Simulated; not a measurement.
# Al2F4H4N2: a spread of methods and bases, part 2 of 2

Gaussian basis; the settings change from run to run. Earlier steps stand in the parts before.

### 7 MP2/x2c-TZVPPall

This run has finite nuclei.

Contents of in.yaml:

```yaml
crystal:
  periodic: [false, false, false]
  atoms:
    - {symbol: F, position_ang: [0.684704, -0.728197, 2.417923]}
    - {symbol: Al, position_ang: [0.936927, -0.624987, 0.789761]}
    - {symbol: F, position_ang: [2.292998, -1.258252, 0.093209]}
    - {symbol: N, position_ang: [0.638467, 1.175940, 0.173176]}
    - {symbol: Al, position_ang: [-0.937061, 0.625011, -0.789599]}
    - {symbol: F, position_ang: [-2.292438, 1.257714, -0.091160]}
    - {symbol: F, position_ang: [-0.686588, 0.729263, -2.417951]}
    - {symbol: N, position_ang: [-0.638081, -1.176097, -0.173766]}
    - {symbol: H, position_ang: [0.467751, 1.851813, 0.910656]}
    - {symbol: H, position_ang: [1.379786, 1.551212, -0.409421]}
    - {symbol: H, position_ang: [-1.379425, -1.551746, 0.408571]}
    - {symbol: H, position_ang: [-0.467040, -1.851684, -0.911419]}
basis:
  gaussian: {orbitals: x2c-TZVPPall, nuclear_model: gaussian}
hamiltonian: {xc: {name: HF}}
correlation: {method: mp2}
output: {forces: true}
```

Started as:

```console
dft run in.yaml --threads 4 --pin off --events-out ev --progress --plain --max-ram 11315MiB
```

The program printed (excerpt; [...] marks lines left out):

```text
Functional definition: HF
  name "HF"
  cite "Fock, Z. Phys. 61, 126 (1930) doi:10.1007/BF01340294"
  parent pbe
[...]
2002 factors; integrals over basis functions are off by at most 8.5e-4 eV
[...]
mean field -27071.52344699 eV, -994.8601369393 hartree, gradient 6.2e-6 eV, S^2 0.000000; 0 other end points of the search recorded, 0 dependent functions left out
16 core orbitals not correlated: weight in the atoms' cores, before any rotation towards them, 1.000 or more for the frozen orbitals, at most 0.000 for the correlated occupied ones
reference -27071.52344699 eV, -994.8601369393 hartree; 24, 24 occupied and 286, 286 virtual orbitals, 2002 factors
second order -43.28083587 eV of doubles, -0.00000000 eV of singles
[...]
Total energy: -27114.80428286 eV, -996.4506783206 hartree
Relativity: scalar
[...]
Atom 2 at     2.292998    -1.258252     0.093209 Å, force     0.144453    -0.066434    -0.081474 eV/Å
Atom 3 at     0.638467     1.175940     0.173176 Å, force     0.043211     0.080068     0.011690 eV/Å
Atom 4 at    -0.937061     0.625011    -0.789599 Å, force    -0.067270     0.045237    -0.056209 eV/Å
Atom 5 at    -2.292438     1.257714    -0.091160 Å, force    -0.144588     0.066379     0.081157 eV/Å
Atom 6 at    -0.686588     0.729263    -2.417951 Å, force     0.032960     0.007925    -0.175420 eV/Å
Atom 7 at    -0.638081    -1.176097    -0.173766 Å, force    -0.043173    -0.079930    -0.011738 eV/Å
Atom 8 at     0.467751     1.851813     0.910656 Å, force     0.043572    -0.004337    -0.055136 eV/Å
Atom 9 at     1.379786     1.551212    -0.409421 Å, force    -0.034106     0.021409     0.057403 eV/Å
Atom 10 at    -1.379425    -1.551746     0.408571 Å, force     0.034335    -0.021298    -0.057584 eV/Å
Atom 11 at    -0.467040    -1.851684    -0.911419 Å, force    -0.043551     0.004025     0.054886 eV/Å
Dipole moment:     0.000478    -0.000226    -0.000793 e Å
```

It took 31 s on 4 threads of Arm Neoverse V1, shared host; peak memory 1.3 GiB.

Largest force 0.179 eV/Å, dipole 0.00 D.

### 8 BLYP/cc-pVDZ

Set apart from the defaults: charge +1, multiplicity 2.

Edit in.yaml of step 7 so:

```diff
@@ -16,5 +16,6 @@
 basis:
-  gaussian: {orbitals: x2c-TZVPPall, nuclear_model: gaussian}
-hamiltonian: {xc: {name: HF}}
-correlation: {method: mp2}
+  gaussian: {orbitals: cc-pVDZ}
+total_charge: 1
+magnetization: {spin_polarized: true, initial_magnetization: 1}
+hamiltonian: {xc: {name: BLYP}}
 output: {forces: true}
```

The command is unchanged.

The program printed (excerpt; [...] marks lines left out):

```text
Functional definition: BLYP
  name "BLYP"
  cite "Becke, Phys. Rev. A 38, 3098 (1988) doi:10.1103/PhysRevA.38.3098"
  cite "Lee, Yang & Parr, Phys. Rev. B 37, 785 (1988) doi:10.1103/PhysRevB.37.785"
[...]
1678 factors; their error is unknown
[...]
mean field -27106.31479403 eV, -996.1386953607 hartree, gradient 4.4e-6 eV, S^2 0.751916; 8 other end points of the search recorded, 0 dependent functions left out
[...]
reference -27106.31521348 eV, -996.1387107751 hartree; 40, 39 occupied and 100, 101 virtual orbitals, 1678 factors
Total energy: -27106.31521348 eV, -996.1387107751 hartree
Atom 0 at     0.684704    -0.728197     2.417923 Å, force    -0.504802     0.024897     1.688960 eV/Å
Atom 1 at     0.936927    -0.624987     0.789761 Å, force     0.138840    -0.093089     0.117032 eV/Å
Atom 2 at     2.292998    -1.258252     0.093209 Å, force     1.342710    -0.583922    -0.981992 eV/Å
Atom 3 at     0.638467     1.175940     0.173176 Å, force     0.053730     0.099630     0.014625 eV/Å
Atom 4 at    -0.937061     0.625011    -0.789599 Å, force    -0.138891     0.092713    -0.117169 eV/Å
Atom 5 at    -2.292438     1.257714    -0.091160 Å, force    -1.341842     0.583293     0.983502 eV/Å
Atom 6 at    -0.686588     0.729263    -2.417951 Å, force     0.503257    -0.023946    -1.689460 eV/Å
Atom 7 at    -0.638081    -1.176097    -0.173766 Å, force    -0.053677    -0.099304    -0.014485 eV/Å
Atom 8 at     0.467751     1.851813     0.910656 Å, force    -0.104723     0.767693     0.731860 eV/Å
Atom 9 at     1.379786     1.551212    -0.409421 Å, force     0.780186     0.476139    -0.548886 eV/Å
Atom 10 at    -1.379425    -1.551746     0.408571 Å, force    -0.779938    -0.476446     0.548342 eV/Å
Atom 11 at    -0.467040    -1.851684    -0.911419 Å, force     0.105149    -0.767658    -0.732329 eV/Å
Dipole moment:     0.000517    -0.000207    -0.000808 e Å
```

Run time: 17 s. Hardware: 4 threads of Arm Neoverse V1, shared host; peak memory 0.73 GiB.

Largest force 1.763 eV/Å, ⟨S²⟩ 0.752.

### 9 wB97X/aug-cc-pVDZ

Options: charge -1, multiplicity 2, coordinates scaled by 0.96.

Contents of in.yaml:

```yaml
crystal:
  periodic: [false, false, false]
  atoms:
    - {symbol: F, position_ang: [0.657316, -0.699069, 2.321206]}
    - {symbol: Al, position_ang: [0.899450, -0.599988, 0.758170]}
    - {symbol: F, position_ang: [2.201278, -1.207922, 0.089481]}
    - {symbol: N, position_ang: [0.612928, 1.128902, 0.166249]}
    - {symbol: Al, position_ang: [-0.899578, 0.600011, -0.758015]}
    - {symbol: F, position_ang: [-2.200741, 1.207405, -0.087513]}
    - {symbol: F, position_ang: [-0.659124, 0.700092, -2.321233]}
    - {symbol: N, position_ang: [-0.612558, -1.129053, -0.166815]}
    - {symbol: H, position_ang: [0.449041, 1.777741, 0.874230]}
    - {symbol: H, position_ang: [1.324594, 1.489164, -0.393044]}
    - {symbol: H, position_ang: [-1.324248, -1.489676, 0.392228]}
    - {symbol: H, position_ang: [-0.448358, -1.777616, -0.874962]}
basis:
  gaussian: {orbitals: aug-cc-pVDZ}
total_charge: -1
magnetization: {spin_polarized: true, initial_magnetization: 1}
hamiltonian: {xc: {name: wB97X}}
```

Launched as before.

The program printed (excerpt; [...] marks lines left out):

```text
Functional definition: wB97X
  name "wB97X"
  cite "Chai & Head-Gordon, J. Chem. Phys. 128, 084106 (2008) doi:10.1063/1.2834918"
  cite "Becke, J. Chem. Phys. 107, 8554 (1997) doi:10.1063/1.475007"
[...]
  # The coefficients of nought are those of the uniform gas.
[...]
      + exact_x_lr(omega)
[...]
      + integral(e_c_pw_opposite_spin*poly(b97_u_opposite, 1, cos1, cos2, cos3, cos4))
2128 factors; their error is unknown
742 factors; integrals over basis functions are off by at most 6.3e-6 eV
[...]
mean field -27116.68865720 eV, -996.5199278005 hartree, gradient 1.5e-5 eV, S^2 0.750332; 6 other end points of the search recorded, 0 dependent functions left out
reference -27116.68866145 eV, -996.5199279565 hartree; 41, 40 occupied and 187, 188 virtual orbitals, 2128 factors
Total energy: -27116.68866145 eV, -996.5199279565 hartree
```

Wall time 2.6 min (4 threads of Arm Neoverse V1, shared host); peak memory 2.4 GiB.

⟨S²⟩ 0.750.

### 10 wB97/6-31G

This run has charge +1, multiplicity 2, restricted open-shell orbitals.

Contents of in.yaml:

```yaml
crystal:
  periodic: [false, false, false]
  atoms:
    - {symbol: F, position_ang: [0.684704, -0.728197, 2.417923]}
    - {symbol: Al, position_ang: [0.936927, -0.624987, 0.789761]}
    - {symbol: F, position_ang: [2.292998, -1.258252, 0.093209]}
    - {symbol: N, position_ang: [0.638467, 1.175940, 0.173176]}
    - {symbol: Al, position_ang: [-0.937061, 0.625011, -0.789599]}
    - {symbol: F, position_ang: [-2.292438, 1.257714, -0.091160]}
    - {symbol: F, position_ang: [-0.686588, 0.729263, -2.417951]}
    - {symbol: N, position_ang: [-0.638081, -1.176097, -0.173766]}
    - {symbol: H, position_ang: [0.467751, 1.851813, 0.910656]}
    - {symbol: H, position_ang: [1.379786, 1.551212, -0.409421]}
    - {symbol: H, position_ang: [-1.379425, -1.551746, 0.408571]}
    - {symbol: H, position_ang: [-0.467040, -1.851684, -0.911419]}
basis:
  gaussian: {orbitals: 6-31G}
total_charge: 1
magnetization: {spin_polarized: false, initial_magnetization: 1}
hamiltonian: {xc: {name: wB97}}
output: {forces: true}
```

Launched as before.

The program printed (excerpt; [...] marks lines left out):

```text
Functional definition: wB97
  name "wB97"
  cite "Chai & Head-Gordon, J. Chem. Phys. 128, 084106 (2008) doi:10.1063/1.2834918"
  cite "Becke, J. Chem. Phys. 107, 8554 (1997) doi:10.1063/1.475007"
[...]
  # The coefficients of nought are those of the uniform gas.
[...]
      + integral(e_c_pw_opposite_spin*poly(b97_u_opposite, 1, cos1, cos2, cos3, cos4))
1234 factors; their error is unknown
458 factors; integrals over basis functions are off by at most 8.9e-6 eV
[...]
mean field -27099.16475837 eV, -995.8759363963 hartree, gradient 1.2e-5 eV, S^2 0.750000; 8 other end points of the search recorded, 0 dependent functions left out
[...]
reference -27099.16474100 eV, -995.8759357583 hartree; 40, 39 occupied and 48, 49 virtual orbitals, 1234 factors
Total energy: -27099.16474100 eV, -995.8759357583 hartree
[...]
Atom 2 at     2.292998    -1.258252     0.093209 Å, force     1.054035    -0.454173    -0.798380 eV/Å
Atom 3 at     0.638467     1.175940     0.173176 Å, force     0.170275     0.314756     0.046556 eV/Å
Atom 4 at    -0.937061     0.625011    -0.789599 Å, force    -0.544934     0.362759    -0.459764 eV/Å
Atom 5 at    -2.292438     1.257714    -0.091160 Å, force    -1.053349     0.453970     0.799826 eV/Å
Atom 6 at    -0.686588     0.729263    -2.417951 Å, force     0.419169    -0.030668    -1.333415 eV/Å
Atom 7 at    -0.638081    -1.176097    -0.173766 Å, force    -0.170041    -0.313619    -0.045983 eV/Å
Atom 8 at     0.467751     1.851813     0.910656 Å, force    -0.075318     0.521504     0.502114 eV/Å
Atom 9 at     1.379786     1.551212    -0.409421 Å, force     0.532891     0.320996    -0.378260 eV/Å
Atom 10 at    -1.379425    -1.551746     0.408571 Å, force    -0.532585    -0.321212     0.377715 eV/Å
Atom 11 at    -0.467040    -1.851684    -0.911419 Å, force     0.075623    -0.521370    -0.502355 eV/Å
Dipole moment:     0.000636    -0.000112    -0.000879 e Å
```

Run time: 33 s. Hardware: 4 threads of Arm Neoverse V1, shared host; peak memory 0.73 GiB.

Largest force 1.398 eV/Å.

### 11 The runs in one table

```
                level  charge  multiplicity               geometry  functions  energy (eV)     time
   r2SCAN/aug-pcseg-2       0             1  relaxed, point charge        468   -27120.135     51 s
PBE-QIDH/x2c-TZVPPall       0             1                relaxed        326   -27135.835     33 s
         HF/def2-SVPD       0             1                relaxed        212   -27015.752    4.7 s
          BLYP/STO-3G      -1             2                relaxed         52   -26743.037    1.7 s
    wB97M-V/def2-SVPD       0             1                relaxed        212   -27102.002     23 s
     MP2/x2c-TZVPPall       0             1                relaxed        326   -27114.804     31 s
         BLYP/cc-pVDZ       1             2                relaxed        140   -27106.315     17 s
    wB97X/aug-cc-pVDZ      -1             2                 scaled        228   -27116.689  2.6 min
           wB97/6-31G       1             2                relaxed         88   -27099.165     33 s
```

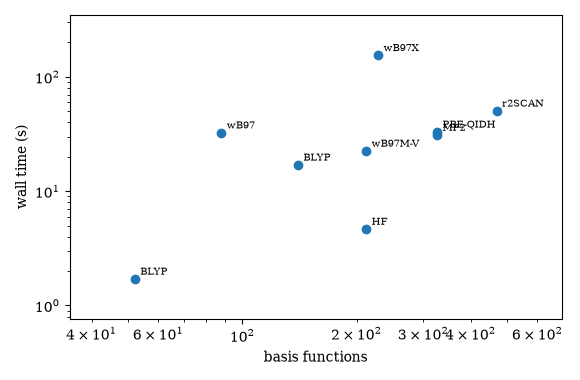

Wall time against the number of basis functions (shared host).

### 12 What came out

This closing draws on all 2 parts.

| quantity | value |
| --- | --- |
| runs | 9 |
| quickest | BLYP/STO-3G, 1.7 s |
| slowest | wB97X/aug-cc-pVDZ, 2.6 min |
| spread of total energies, same state and geometry | 120.1 eV |
| dipole, same state and geometry | 0.00 to 0.00 D |

In words: wB97X/aug-cc-pVDZ took 90 times as long as BLYP/STO-3G. The jobs differ in tasks and options as well as level. The totals spread over 120 eV; they can't be compared across methods or bases. Some of these runs are scalar-relativistic and others not, which shifts the totals of all-electron atoms past neon by several eV an atom and more; core potentials, where a basis has them, take the core out of the total altogether. At the PBE0-D4/def2-TZVP geometry and in the same state, the sound runs without point charges leave forces up to 0.90 eV/Å (wB97M-V/def2-SVPD).
